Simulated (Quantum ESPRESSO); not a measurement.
# CeO$_{2}$: 7 runs along one coordinate

System: CeO$_{2}$ (Fm-3m, 3 atoms in the cell).
Method: Kohn-Sham DFT of a periodic cell, LDA, SSSP 1.3 efficiency PBE, spin-polarised (Quantum ESPRESSO 7.5).

The 7 runs differ only in the geometry, by an even scaling of the cell at fixed fractional positions. The structure derives from an entry of the Crystallography Open Database.

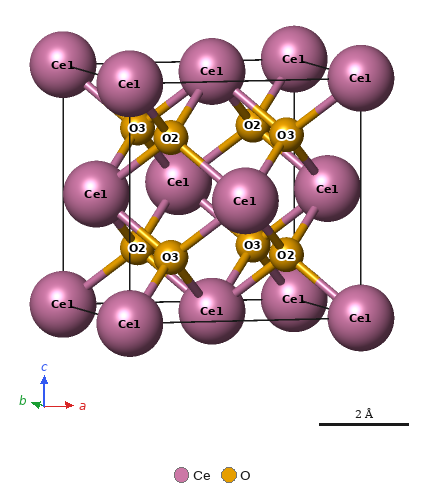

Figure 1. The structure of run 4 (ball-and-stick view of the cell 4 times as large as that of the calculation, set on its symmetry axes, seen at an oblique angle; atoms are numbered from 1 in the order of the input).

## Input of run 4
```
&CONTROL
  calculation = 'scf'
  prefix = 'pwscf'
  outdir = './tmp'
  pseudo_dir = './pseudo'
  tprnfor = .true.
  tstress = .true.
  disk_io = 'low'
/
&SYSTEM
  ibrav = 0
  A = 3.8235385
  nat = 3
  ntyp = 2
  ecutwfc = 55
  ecutrho = 440
  nbnd = 22
  input_dft = 'pz'
  occupations = 'smearing'
  smearing = 'fd'
  degauss = 0.00367493
  nspin = 2
  starting_magnetization(1) = 0.0833
  starting_magnetization(2) = 0
/
&ELECTRONS
  conv_thr = 6d-10
  electron_maxstep = 120
  mixing_beta = 0.3
/
ATOMIC_SPECIES
Ce   140.1160 Ce.paw.z_12.atompaw.wentzcovitch.v1.2.upf
O     15.9990 O.pbe-n-kjpaw_psl.0.1.UPF
CELL_PARAMETERS alat
   0.0000000000    0.7071067808    0.7071067808
   0.7071067808    0.0000000000    0.7071067808
   0.7071067808    0.7071067808    0.0000000000
ATOMIC_POSITIONS alat
Ce     0.0000000000    0.0000000000    0.0000000000
O      1.0606601712    1.0606601712    1.0606601712
O      0.3535533904    0.3535533904    0.3535533904
K_POINTS automatic
9 9 9 0 0 0
```

## File bands.in of run 4
```
&CONTROL
  calculation = 'bands'
  prefix = 'pwscf'
  outdir = './tmp'
  pseudo_dir = './pseudo'
  disk_io = 'low'
  verbosity = 'high'
/
&SYSTEM
  ibrav = 0
  A = 3.8235385
  nat = 3
  ntyp = 2
  ecutwfc = 55
  ecutrho = 440
  nbnd = 22
  input_dft = 'pz'
  occupations = 'smearing'
  smearing = 'fd'
  degauss = 0.00367493
  nspin = 2
  starting_magnetization(1) = 0.0833
  starting_magnetization(2) = 0
/
&ELECTRONS
  conv_thr = 1d-08
  electron_maxstep = 120
  mixing_beta = 0.3
  diago_full_acc = .true.
/
ATOMIC_SPECIES
Ce   140.1160 Ce.paw.z_12.atompaw.wentzcovitch.v1.2.upf
O     15.9990 O.pbe-n-kjpaw_psl.0.1.UPF
CELL_PARAMETERS alat
   0.0000000000    0.7071067808    0.7071067808
   0.7071067808    0.0000000000    0.7071067808
   0.7071067808    0.7071067808    0.0000000000
ATOMIC_POSITIONS alat
Ce     0.0000000000    0.0000000000    0.0000000000
O      1.0606601712    1.0606601712    1.0606601712
O      0.3535533904    0.3535533904    0.3535533904
K_POINTS crystal
60
 0.0000000000  0.0000000000  0.0000000000 1
 0.0625000000  0.0000000000  0.0625000000 1
 0.1250000000  0.0000000000  0.1250000000 1
 0.1875000000  0.0000000000  0.1875000000 1
 0.2500000000  0.0000000000  0.2500000000 1
 0.3125000000  0.0000000000  0.3125000000 1
 0.3750000000  0.0000000000  0.3750000000 1
 0.4375000000  0.0000000000  0.4375000000 1
 0.5000000000  0.0000000000  0.5000000000 1
 0.5000000000  0.0625000000  0.5625000000 1
 0.5000000000  0.1250000000  0.6250000000 1
 0.5000000000  0.1875000000  0.6875000000 1
 0.5000000000  0.2500000000  0.7500000000 1
 0.4375000000  0.3125000000  0.7500000000 1
 0.3750000000  0.3750000000  0.7500000000 1
 0.3375000000  0.3375000000  0.6750000000 1
 0.3000000000  0.3000000000  0.6000000000 1
 0.2625000000  0.2625000000  0.5250000000 1
 0.2250000000  0.2250000000  0.4500000000 1
 0.1875000000  0.1875000000  0.3750000000 1
 0.1500000000  0.1500000000  0.3000000000 1
 0.1125000000  0.1125000000  0.2250000000 1
 0.0750000000  0.0750000000  0.1500000000 1
 0.0375000000  0.0375000000  0.0750000000 1
 0.0000000000  0.0000000000  0.0000000000 1
 0.0625000000  0.0625000000  0.0625000000 1
 0.1250000000  0.1250000000  0.1250000000 1
 0.1875000000  0.1875000000  0.1875000000 1
 0.2500000000  0.2500000000  0.2500000000 1
 0.3125000000  0.3125000000  0.3125000000 1
 0.3750000000  0.3750000000  0.3750000000 1
 0.4375000000  0.4375000000  0.4375000000 1
 0.5000000000  0.5000000000  0.5000000000 1
 0.5250000000  0.4500000000  0.5250000000 1
 0.5500000000  0.4000000000  0.5500000000 1
 0.5750000000  0.3500000000  0.5750000000 1
 0.6000000000  0.3000000000  0.6000000000 1
 0.6250000000  0.2500000000  0.6250000000 1
 0.5833333333  0.2500000000  0.6666666667 1
 0.5416666667  0.2500000000  0.7083333333 1
 0.5000000000  0.2500000000  0.7500000000 1
 0.5000000000  0.2857142857  0.7142857143 1
 0.5000000000  0.3214285714  0.6785714286 1
 0.5000000000  0.3571428571  0.6428571429 1
 0.5000000000  0.3928571429  0.6071428571 1
 0.5000000000  0.4285714286  0.5714285714 1
 0.5000000000  0.4642857143  0.5357142857 1
 0.5000000000  0.5000000000  0.5000000000 1
 0.4821428571  0.4821428571  0.5357142857 1
 0.4642857143  0.4642857143  0.5714285714 1
 0.4464285714  0.4464285714  0.6071428571 1
 0.4285714286  0.4285714286  0.6428571429 1
 0.4107142857  0.4107142857  0.6785714286 1
 0.3928571429  0.3928571429  0.7142857143 1
 0.3750000000  0.3750000000  0.7500000000 1
 0.6250000000  0.2500000000  0.6250000000 1
 0.5937500000  0.1875000000  0.5937500000 1
 0.5625000000  0.1250000000  0.5625000000 1
 0.5312500000  0.0625000000  0.5312500000 1
 0.5000000000  0.0000000000  0.5000000000 1
```

Command:
```bash
OMP_NUM_THREADS=1 pw.x -in pw.in > pw.out
OMP_NUM_THREADS=1 pw.x -in bands.in > bands.out
```

Lattice vectors (Å) and fractional positions of run 4:
```
   0.000000    2.703650    2.703650
   2.703650    0.000000    2.703650
   2.703650    2.703650    0.000000
Ce  0.000000  0.000000  0.000000
O   0.750000  0.750000  0.750000
O   0.250000  0.250000  0.250000
```

Run 2 has the same physical settings and fractional positions; its lattice vectors (Å) are:
```
   0.000000    2.667110    2.667110
   2.667110    0.000000    2.667110
   2.667110    2.667110    0.000000
```

## Results, with one run withheld

| run | volume per atom (Å³) | free energy per atom, from the lowest run given (meV) | pressure (GPa) | gap on the mesh (eV) |
| --- | --- | --- | --- | --- |
| 1 | 12.385 | 13.93 | 8.93 | 2.18 |
| 2 | 12.648 | ? | ? | ? |
| 3 | 12.912 | 0.00 | −0.39 | 2.06 |
| 4 | 13.175 | 3.74 | −4.34 | 2.00 |
| 5 | 13.439 | 13.58 | −7.86 | 1.94 |
| 6 | 13.702 | 28.95 | −11.01 | 1.89 |
| 7 | 13.966 | 49.20 | −13.82 | 1.83 |

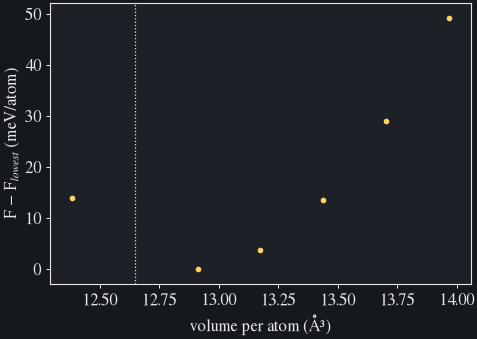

Figure 2. Free energy per atom of the runs given; the dotted line marks run 2.

What should run 2 give?

A cubic polynomial in V^(−2/3) (the Birch–Murnaghan form), fitted to the 6 runs given, misses them by at most 0.03 meV per atom. With x = V^(−2/3) − 0.17863 Å⁻², it reads F = 5.7917 − 3597.4 x + 5.5478e+05 x² + 7.9937e+05 x³ (meV per atom). At run 2 it gives 3.14 meV per atom, and the run itself gives 3.14. The slope of the fit gives a pressure −dF/dV of 4.16 GPa there, and the run prints 4.01 GPa. The two needn't agree exactly: the fit is approximate, and the printed stress is taken on a finite basis. The fit has its minimum at 12.895 Å³ per atom, where V d²F/dV² gives 205 GPa: the bulk modulus at this level, since symmetry fixes the shape and the positions. The gap on the mesh goes, without turning, from 2.18 eV in run 1 to 1.83 eV in run 7; run 2 has 2.12 eV. These are gaps of this functional on this mesh, which can miss the band edges; they aren't the measured gap.

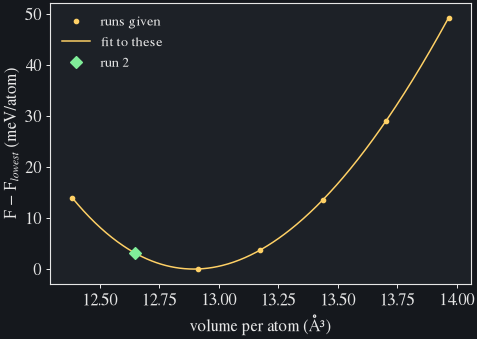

Figure 3. The fit and the withheld run.

## Some lines of the output (run 2)
```
[...]
     total energy              =    -551.04598920 Ry
     total energy              =    -551.04532913 Ry
     total energy              =    -551.04560874 Ry
     total energy              =    -551.04561215 Ry
     total energy              =    -551.04561338 Ry
     total energy              =    -551.04561448 Ry
     total energy              =    -551.04561458 Ry
     total energy              =    -551.04561457 Ry
     total energy              =    -551.04561459 Ry
     the Fermi energy is    12.3294 ev
!    total energy              =    -551.04561459 Ry
     The total energy is F=E-TS. E is the sum of the following terms:
     Computing stress (Cartesian axis) and pressure
          total   stress  (Ry/bohr**3)                   (kbar)     P=       40.09
```

Notes: Further notes kept with the run: potentials made for another functional. Points of doubt noted for this run: potentials made for another functional. Semilocal DFT without U tends to delocalise the f electrons of such compounds and to underestimate the gap.

Wall times with 3 atoms in the input: LDA single point (6 runs), 74 s to 2.8 min each; LDA band structure, 2.5 min. They ran on one thread of Intel Xeon Platinum 8488C (Sapphire Rapids). Each time covers all that its run computed. The hosts were shared with other jobs.
